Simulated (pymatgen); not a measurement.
# NiS₂: X-ray and neutron lines compared

NiS₂ in the trigonal space group R3̄m; a = 3.313 Å and c = 18.437 Å (computed by DFT). Both patterns were computed from this one structure by kinematic theory, for Co Kα₁ radiation (1.7890 Å) and neutrons of 2.41 Å (nuclear scattering alone). The axis d doesn’t depend on the wavelength, so lines of the same planes stand at the same place.

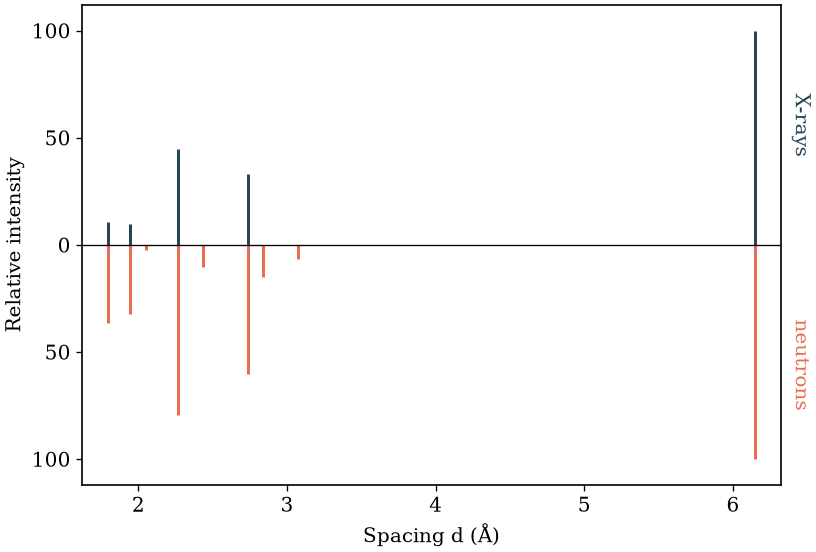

(003), at d = 6.146 Å, is the strongest line with both in the range shown. (015) goes from 45 % with X-rays to 79 % with neutrons. X-rays scatter from electrons, so Ni with 28 of them outweighs S with 16, and the atoms' scattering falls off towards small d. Neutrons scatter from nuclei, without such a fall-off, and with scattering lengths that have nothing to do with the number of electrons: 10.3 fm for Ni and 2.8 fm for S. Both patterns are scaled to their strongest line in the range shown; lines under about 2 % are missing. The run says nothing on whether this crystal structure is the stable one.

Run times and hardware (pymatgen, NiS2), all on 1 thread of Intel Xeon Platinum 8488C (Sapphire Rapids), shared host:

| run | wall time |
| --- | --- |
| X-ray powder pattern | 3.1 s |
| neutron powder pattern | 3.1 s |
